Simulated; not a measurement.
# LaAl4 with a Al vacancy: unfolded bands, part 2 of 2

Wanted: the spectral function A(k,E) of LaAl4 with a Al vacancy along the parent's path. Spin–orbit coupling is left out of the bands throughout.

DFT, PBEsol+U, plane-wave PAW, default files, scalar-relativistic.

So far: The host crystal; Relaxing the atoms.

### Step 4. Effective bands

The supercell folds the bands of 4 small cells together. Projecting each state on the small cell's wave vectors undoes that and gives the initial-state part of what angle-resolved photoemission maps, without matrix elements.

input.yaml

```yaml
crystal:
  lattice:
    - [4.33789614, -4.3601882934, 0.0]
    - [6.50684421, 2.1800941467, -5.5901744]
    - [6.50684421, 2.1800941467, 5.5901744]
  atoms:
    - { symbol: La, position: [0.0181470637, 0.000145423, -0.0090186042] }
    - { symbol: La, position: [0.2318529363, 0.2590186042, 0.249854577] }
    - { symbol: La, position: [0.4910592308, 0.4956800255, 0.4979017505] }
    - { symbol: La, position: [0.7589407692, 0.7520982495, 0.7543199745] }
    - { symbol: Al, position: [0.8759606158, 0.1202899838, 0.6176573872] }
    - { symbol: Al, position: [0.125, 0.3743454985, 0.8756545015] }
    - { symbol: Al, position: [0.3740393842, 0.6323426128, 0.1297100162] }
    - { symbol: Al, position: [0.125, 0.8765830051, 0.3734169949] }
    - { symbol: Al, position: [0.3670786615, 0.1375915462, 0.6367054627] }
    - { symbol: Al, position: [0.625, 0.375147342, 0.874852658] }
    - { symbol: Al, position: [0.8829213385, 0.6132945373, 0.1124084538] }
    - { symbol: Al, position: [-0.0643931814, 0.6516792333, 0.3844159669] }
    - { symbol: Al, position: [0.3143931814, 0.8655840331, 0.5983207667] }
    - { symbol: Al, position: [0.5099055933, 0.1037428156, 0.8995792402] }
    - { symbol: Al, position: [0.7400944067, 0.3504207598, 0.1462571844] }
    - { symbol: Al, position: [-0.0107350845, 0.3964829472, 0.6056682513] }
    - { symbol: Al, position: [0.2607350845, 0.6443317487, 0.8535170528] }
    - { symbol: Al, position: [0.5378365594, 0.8906156492, 0.1638209147] }
    - { symbol: Al, position: [0.7121634406, 0.0861790853, 0.3593843508] }
kpoints:
  mp_grid: { grid: [6, 4, 4] }
scf:
  occupations: { method: fermi_dirac, width: 0.05 }
  n_extra_bands: 22
hamiltonian:
  xc: pbesol
  pseudopotentials: { kind: paw }
  hubbard: [{ species: La, l: f, u_eff: 6 }]
output:
  forces: true
  stress: true
  dos:
    projected:
      site_lists:
        La: [0, 1, 2, 3]
        Al: [4, 5, 6, 7, 8, 9, 10, 11, 12, 13, 14, 15, 16, 17, 18]
    de: 0.05
    e_range: [-30, 12]
    method: { smearing: { sigma: 0.1, scheme: gaussian } }
  eigenstates:
    kpoints:
      - [0.0, 0.0, 0.0]
      - [0.0, -0.08333333, 0.08333333]
      - [0.0, -0.16666667, 0.16666667]
      - [0.0, -0.25, 0.25]
      - [0.0, -0.33333333, 0.33333333]
      - [0.0, -0.41666667, 0.41666667]
      # [... 34 more points ...]
      - [0.4375, 0.4375, -0.125]
      - [0.5, 0.5, 0.0]
    e_range: [-9.0, 4.0]
    unfold: { supercell_matrix: [[-1, 1, 0], [0, 1, 2], [1, 2, 2]] }
```

On the command line:

```console
$ dft run input.yaml --threads 4 --pin off --max-ram 12288MiB --backend cpu --events-out ev --progress --plain --runs-dir out
```

Numbers of over 12 decimals in the logs are rounded to 6 here.

The program printed:

```text
[...]
Crystal: 19 atoms, lattice volume = 422.931 Å³
Basis set: ecut = 420 eV, 8283 PW (Γ), exchange–correlation on 90×120×120 points (8 copies of the dense FFT grid, shifted against one another)
Bands: 67, of which v1, the nominal top of the filled ones, is band 45 counted from 1 (44 counted from 0)
Symmetry: 2 space group operations
[...]
k-points: 34 of 96 (time reversal used)
[...]
SCF iter   1: F=—  HF=-32519.656564 eV  |F-HF|=—  |Δ(HF+E_count)|=         —  Δρ=2.38e-2  dr2=4.64e0  ethr=3.10e-3  ⟨swp⟩=7.5  Hψ=12363  notcnv=0  defer=40
[...]
SCF iter   8: F=-32518.186599 eV  HF=-32518.186599 eV  |F-HF|=3.19e-9  |Δ(HF+E_count)|=   5.00e-8  Δρ=7.46e-7  dr2=5.09e-9  ethr=1.12e-10  ⟨swp⟩=17.5  Hψ=13723  notcnv=0
SCF 1 converged in 8 iterations: F = -32518.186599 eV  dr2 = 5.09e-9
[...]
NSCF: frozen V_eff on 42 k-points
SCF converged after 8 iterations
Free energy (F): -32518.186599 eV
[...]
Internal energy: -32518.109045 eV  (E = F + TS)
E sigma→0 (E₀):  -32518.147822 eV
Entropy (-TS):   -0.077554 eV (-4.082 meV/atom)
Fermi energy:    8.299157 eV
[...]
--- Forces (eV/Å), atoms counted from 1 ---
  atom   1  La    -0.01417748    -0.02114796     0.02096253
  atom   2  La     0.01417748     0.02114796     0.02096253
  atom   3  La     0.00130323    -0.01533157    -0.01680269
  atom   4  La    -0.00130323     0.01533157    -0.01680269
  atom   5  Al     0.01648118     0.01481922    -0.02202502
  atom   6  Al    -0.00000000     0.00000000    -0.01475613
  atom   7  Al    -0.01648118    -0.01481922    -0.02202502
  atom   8  Al     0.00000000    -0.00000000    -0.01571363
  atom   9  Al    -0.00278319     0.01634588     0.00164783
  atom  10  Al     0.00000000    -0.00000000    -0.00572902
  atom  11  Al     0.00278319    -0.01634588     0.00164783
  atom  12  Al    -0.01856722    -0.00349888     0.01431110
  atom  13  Al     0.01856722     0.00349888     0.01431110
  atom  14  Al     0.00687803    -0.02419003     0.00173663
  atom  15  Al    -0.00687803     0.02419003     0.00173663
  atom  16  Al    -0.02035974    -0.00628039    -0.00942345
  atom  17  Al     0.02035974     0.00628039    -0.00942345
  atom  18  Al    -0.03473011    -0.00028656     0.02769405
  atom  19  Al     0.03473011     0.00028656     0.02769405
  max |Σ_I F_I| component: 3.16e-6 eV/Å
--- Stress (GPa, compression-positive) ---
       -2.575240      -0.149326       0.000000
       -0.149326      -2.745285      -0.000000
        0.000000      -0.000000      -4.078346
  P = ⅓ Tr σ = -3.1330 GPa (-31.330 kbar)
--- Band table (eV; the first three rows and the last of 34) ---
  k-point 0: bands = [... 41 lower, 7.3940, 7.4925, 7.5917, 8.1845, 8.3737, 8.5958, 8.6614, 8.8167, ... 18 higher]
  k-point 1: bands = [... 41 lower, 7.2843, 7.9253, 8.1791, 8.2594, 8.4842, 8.5715, 8.6216, 9.0127, ... 18 higher]
  k-point 2: bands = [... 41 lower, 7.1176, 8.0018, 8.2696, 8.4153, 8.4690, 8.7219, 8.7825, 8.9776, ... 18 higher]
  k-point 33: bands = [... 41 lower, 7.3403, 7.4778, 7.9954, 8.4576, 8.6593, 8.9590, 9.0126, 9.0922, ... 18 higher]
Occupation matrices written to <dir>
```

Run time: 54 s. Hardware: 4 threads of Intel Xeon Platinum 8488C (Sapphire Rapids), shared host; peak memory 3 GiB.

Numbers from this step:

* pressure: -3.133 GPa
* zero of energy: Fermi level
* share of occupied states in no projected shell: 0.0053 of the occupied states in the window
* DOS at the Fermi level: 9.555 states/eV/cell

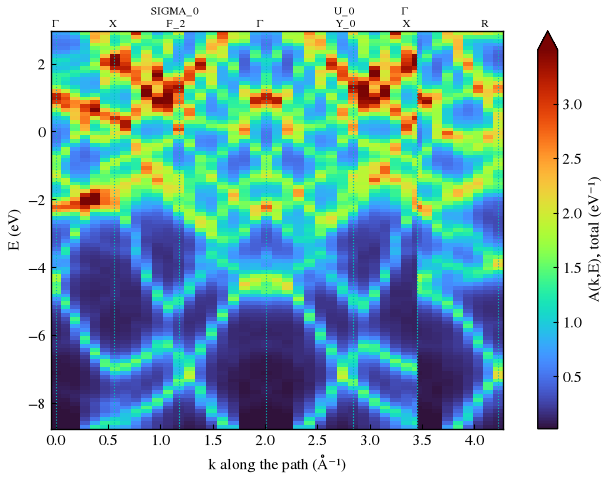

A(k,E), total over k along the path and E. Zero: Fermi level.

Peaks of A(k,E) at the labelled points: for each region the eleven nearest the zero at most, each over 6 % of that point's highest, less those above the energy where the solved bands run out; weight and spread sum the levels within three half widths or 0.3 eV, so near peaks share levels. Peaks of the spectral function, the first 40 of 63 rows:

```csv
point,weight on,E (eV),A (1/eV),weight near the peak,rms spread of levels (eV)
Γ,total,-4.66,1.548,1.694,0.211
Γ,total,-4.3,1.827,1.885,0.312
Γ,total,-3.72,0.794,1.259,0.286
Γ,total,-2.24,2.796,1.879,0.081
Γ,total,-1.28,2.005,2.068,0.274
Γ,total,-0.78,1.665,1.967,0.258
Γ,total,1.02,3.241,2.718,0.158
Γ,total,1.6,1.367,2.26,0.407
Γ,total,2.08,1.125,0.957,0.247
X,total,-8.56,1.258,0.989,0.235
X,total,-8.04,0.601,0.989,0.235
X,total,-6.96,1.557,0.954,0.047
X,total,-3.5,0.303,0.115,0.079
X,total,-2.06,2.534,2.525,0.216
X,total,-1.78,2.301,3.052,0.301
X,total,-0.9,1.882,1.437,0.25
X,total,-0.08,2.085,2.683,0.239
X,total,0.38,3.144,2.806,0.268
X,total,2.08,4.301,3.401,0.17
F_2,total,-7.36,1.538,1.237,0.223
F_2,total,-6.58,1.342,0.975,0.165
F_2,total,-5,1.315,0.97,0.145
F_2,total,-2.26,1.775,1.946,0.284
F_2,total,-1.7,2.078,2.387,0.315
F_2,total,-1.36,1.947,1.95,0.209
F_2,total,0.08,3.002,1.902,0.098
F_2,total,0.88,2.769,2.792,0.228
F_2,total,1.28,3.368,3.768,0.288
SIGMA_0,total,-7.36,1.538,1.237,0.223
SIGMA_0,total,-6.58,1.342,0.975,0.165
SIGMA_0,total,-5,1.315,0.97,0.145
SIGMA_0,total,-2.26,1.775,1.946,0.284
SIGMA_0,total,-1.7,2.078,2.387,0.315
SIGMA_0,total,-1.36,1.947,1.95,0.209
SIGMA_0,total,0.08,3.002,1.902,0.098
SIGMA_0,total,0.88,2.769,2.792,0.228
SIGMA_0,total,1.28,3.368,3.768,0.288
Y_0,total,-7.38,1.604,1.305,0.244
Y_0,total,-6.62,1.303,1.012,0.187
Y_0,total,-5,1.23,0.965,0.148
```

The DOS has structure finer than the step of the table below, so its rows give means over 2 eV, whole bins alone (the curve runs from -18.7 to 2.67 eV). Peaks (eV: height): total -16.8: 86.2, 1.3: 15.8; Al 3p -4.5: 4.14, -3.9: 3.93, -2.0: 10.5, 1.1: 5.76; Al 3s -6.7: 3.06, -6.1: 3.07, -4.5: 2.77, 1.3: 2.71; La 5d -1.4: 4.20, 0.5: 4.25, 1.3: 5.62, 2.3: 5.38; La 6p* -1.9: 0.374, 1.3: 1.01, 2.5: 1.38.

* holds the states left over by the projection beside any projected weight of its own. DOS against E, zero at the Fermi level; means over each step; 7 of 8 lines; values in states/eV/cell:

```csv
E (eV),total,Al 3p,Al 3s,La 5d,La 6p*,La 6s,La 4f
-16,11.3,0.427,0.0599,0.0147,0,0.0117,3.8e-4
-14,0,0,0,0,0,0,0
-12,0,0,0,0,0,0,0
-10,0.122,0.0170,0.0706,8.8e-4,0.00109,0.0321,9.7e-6
-8,3.28,1.20,1.62,0.153,0.0909,0.214,0.00123
-6,4.87,2.05,2.03,0.545,0.110,0.131,0.00690
-4,6.10,3.35,1.72,0.681,0.122,0.205,0.0240
-2,11.1,7.35,0.730,2.53,0.242,0.163,0.0461
0,8.19,3.45,1.19,2.92,0.345,0.143,0.144
```

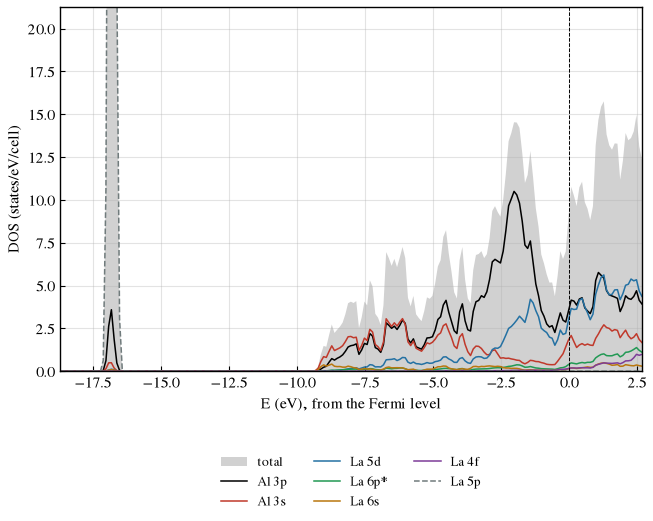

DOS against E. The peaks of deep states run off the scale.

Sums over each group's atoms; a table of it gives point samples, which can step over narrow peaks. The DOS of the group by E, zero at the Fermi level; values in states/eV:

```csv
E (eV),Al: Al 3p,Al: Al 3s,La: La 5d,La: La 6s,La: La 4f,La: La 5p
-10.0,0,0,0,0,0,0
-7.5,1.53,1.80,0.236,0.137,0.00184,0
-5.0,2.26,1.77,0.507,0.158,0.0147,0
-2.5,6.64,0.817,1.57,0.247,0.0326,0
0.0,3.54,1.73,2.98,0.144,0.159,0
2.5,4.40,2.01,5.05,0.341,0.926,0
```

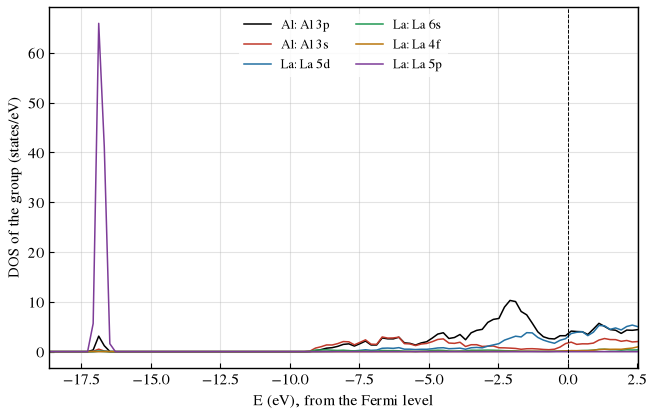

DOS of the group, plotted against E.

Simulated valence spectra by photon energy, shown to 13 eV, since a deeper line would dwarf them at some energies; the 100 % can be that line's tail at the edge; this run's widths, added to any smearing of the DOS itself: Gaussian 0.3 eV, Lorentzian 0.1 eV plus 0.08 an eV of depth. Table of intensity by binding energy, zero at the Fermi level; values in % of the maximum within 13 eV:

```csv
binding energy (eV),21.2 eV,150 eV,1486.7 eV,2150 eV,5414.7 eV
-1,1.77,2.25,3.23,3.60,5.34
0,40.4,40.3,48.0,48.9,53.7
1,79.5,57.2,79.7,80.1,81.0
2,79.5,99.7,87.7,87.2,90.0
3,33.4,67.4,52.4,53.7,65.5
4,23.7,57.1,48.9,51.4,66.7
5,20.4,51.1,47.3,50.4,67.7
6,20.9,51.1,51.0,54.7,74.4
7,14.8,43.5,43.3,46.9,66.4
8,8.16,34.0,34.1,37.8,57.6
9,3.13,16.1,19.7,22.9,38.9
10,0.983,4.85,10.7,13.3,25.4
11,0.533,3.25,11.5,14.7,29.7
12,-,3.27,15.3,19.9,41.1
```

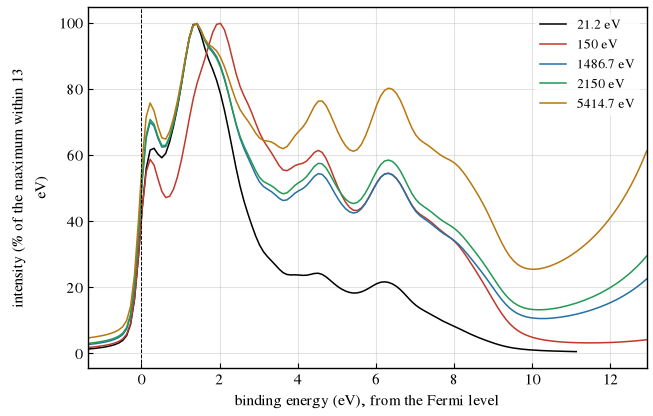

Intensity against binding energy.

Maxima picked by a test of local sharpness, so broad peaks and shoulders can be missing; peaks within 0.45 eV of a curve's cut are left out. Valence peaks, by row:

```csv
photon energy (eV),binding energy (eV),height (% of the maximum within 13 eV),main shell,its share (%)
21.2,6.2,21.62,La 5d,75.89
21.2,4.5,24.24,La 5d,78.66
21.2,1.4,100,La 5d,96.15
21.2,0.3,62.3,La 5d,94.94
150,16.8,95.47,La 5p,95.16
150,6.3,54.5,Al 3s,60
150,4.55,61.38,Al 3s,48.34
150,2,100,Al 3p,75.48
150,0.25,58.77,Al 3p,42.84
1487,16.8,618.6,La 5p,99.67
1487,6.3,54.45,Al 3s,62.13
1487,4.55,54.41,Al 3s,56.42
1487,1.4,100,La 5d,78.32
1487,0.25,70.21,La 5d,68.26
2150,16.8,813.5,La 5p,99.75
2150,6.3,58.47,Al 3s,63.29
2150,4.55,57.55,Al 3s,58.34
2150,1.4,100,La 5d,79.32
2150,0.25,70.95,La 5d,68.41
5415,16.8,1707,La 5p,99.85
5415,6.35,80.21,Al 3s,66.18
5415,4.6,76.49,Al 3s,63
5415,1.4,100,La 5d,73.84
5415,0.25,75.73,La 5d,59.67
```

The intensity has structure finer than the step of the table below, so its rows give means over 2 eV, whole bins alone (the curve runs from -18.7 to 1.38 eV). Peaks (eV: height): Al K-beta -2.0: 99.8; Al K-beta, E along x -2.0: 97.5; Al K-beta, E along y -2.0: 99.1; Al K-beta, E along z -2.0: 103; Al L2,3 -6.3: 100.0, -4.6: 91.4, -0.1: 54.1.

Shapes are the site's partial DOS without matrix elements, which overweights lines from ligand s bands. Table of intensity by emission energy less the core level's binding energy, zero at the Fermi level; means over each step; values in % of the unpolarised maximum:

```csv
emission energy less the core level's binding energy (eV),Al K-beta,"Al K-beta, E along x","Al K-beta, E along y","Al K-beta, E along z","Al L2,3"
-16,2.88,2.86,2.92,2.86,1.80
-14,0.961,0.961,0.969,0.953,0.946
-12,1.10,1.11,1.11,1.08,1.73
-10,3.02,3.04,3.02,3.01,9.67
-8,14.8,16.1,16.0,12.2,62.0
-6,26.6,26.6,26.2,27.0,83.8
-4,43.6,41.0,40.5,49.1,71.9
-2,82.4,80.6,81.1,85.4,34.0
0,24.5,23.4,24.4,23.9,17.7
```

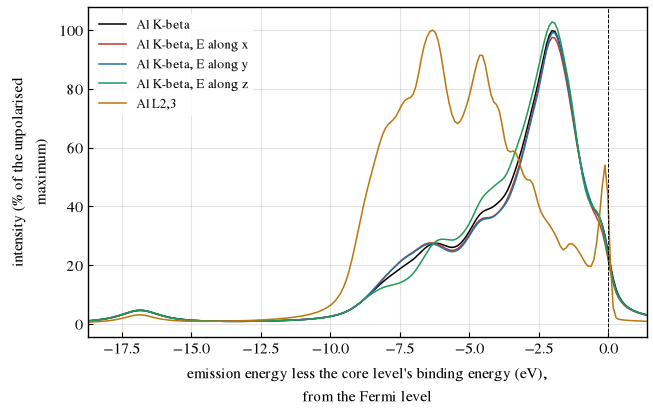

Intensity against emission energy less the core level's binding energy.

The spectra weight each projected shell by its atomic cross section (Dirac–Hartree–Slater) and angular factor, for linear light with the analyser at 30° from the polarisation. Broadening, on top of any smearing of the DOS itself: a Gaussian of 0.3 eV and a Lorentzian of 0.1 eV plus 0.08 times the binding energy (full widths), Fermi edge at 300 K. Curves are cut 10 eV under the photon energy, above any shell that the free atom's threshold puts out of reach, or at the lower edge of the window: 11.2 eV at 21.2 eV, 18.8 eV at 150 eV, 18.8 eV at 1486.7 eV, 18.8 eV at 2150 eV and 18.8 eV at 5414.7 eV. A star in tables and legends marks shells that hold the states left over by the projection (0.5 % of the filled ones), a stand-in for orbitals that the files don't project on. Dipole terms alone, which is rough above 3 keV; no background, satellites or final-state effects.

How the area divides among the shells (%):

```csv
shell,21.2 eV,150 eV,1486.7 eV,2150 eV,5414.7 eV
Al 3s,7.8,26.3,10.5,9.2,6.9
Al 3p,3.1,36.7,2.0,1.2,0.3
La 5p,0.0,28.3,74.1,78.6,86.7
La 5d,88.2,2.1,12.3,10.0,4.9
La 4f,0.2,5.8,0.3,0.2,0.0
```

Cross sections used, in Mb an electron:

```csv
shell,21.2 eV,150 eV,1486.7 eV,2150 eV,5414.7 eV
Al 3s,0.15,0.028,3.5e-4,1.4e-4,1.3e-5
Al 3p,0.070,0.018,4.0e-5,1.2e-5,4.4e-7
La 5p,-,0.034,0.0016,7.8e-4,1.1e-4
La 5d,3.4,0.0094,6.5e-4,2.5e-4,1.6e-5
La 4f,0.28,0.58,8.8e-4,2.2e-4,4.8e-6
```

The largest force component on a free atom is 0.035 eV/Å, a little over the usual target of 0.03 eV/Å. At the Fermi level the DOS is 9.56 states/eV a cell, and on the broadened curves Al 3p holds 39 % of the total there.

### Step 5. Summary of results

| Quantity | Value |
| --- | --- |
| least gap of the main run, on its meshes and path | under 0.05 eV or none |
| weight of the stored levels near the edges (6 eV each way at most) held by levels of under half a state | 43 %, in 24.5 levels a point |
| strongest listed peak within 13 eV of the zero, at 1486.7 eV | 1.4 eV binding, mostly La 5d |
| strongest listed peak within 13 eV of the zero, at 21.2 eV | 1.4 eV binding, mostly La 5d |

In words: In LaAl4 with a Al vacancy, 22 % of the unfolded weight of the stored levels near the edges (6 eV each way at most) lies in levels of weight 0.8 or more, which follow one band of the small cell, and 43 % in levels under 0.5 (counting the strongest levels, 40 or so a point); close or degenerate levels can share a band's weight without a visible splitting, and the cell has no clear gap on its mesh. At 21.2 eV the valence spectrum has its highest listed peaks within 10.8 eV at 0.3 eV (La 5d) and 1.4 eV (La 5d). At 1486.7 eV the valence spectrum has its highest listed peaks within 13 eV at 0.2 eV (La 5d), 1.4 eV (La 5d), 4.5 eV (Al 3s) and 6.3 eV (Al 3s), and the deeper La 5p line at 16.8 eV is higher still (without the spin–orbit splitting that a measurement shows). The shell named is the one with most of the intensity, cross sections included, not always the one with most states there. The structure comes from a computed Materials Project entry, not from a measurement. Spin–orbit coupling is left out, which matters for the heavy atoms here. Point labels of the unfolded spectra are those of the small cell's ideal zone; band tables of other cells use their own zones, and a strained cell shifts the points a little. One cell of 19 atoms and one direction of each star were sampled; over many such cells the split levels would merge into broadened bands.

[Logs are printed without paths, hosts, clocks, repeated set-up lines and the standing remarks that a program may print on its own settings, such as how far it seeks lower states.]

[Hosts, paths, dates, database ids (printed as entryN), source tags and the programs' standing remarks are cut or masked in the printed files.]

[Maps of the electrostatic potential energy from the program leave out the sawtooth potential of an applied field or a dipole correction, so their vacuum need not be flat; work functions include it.]
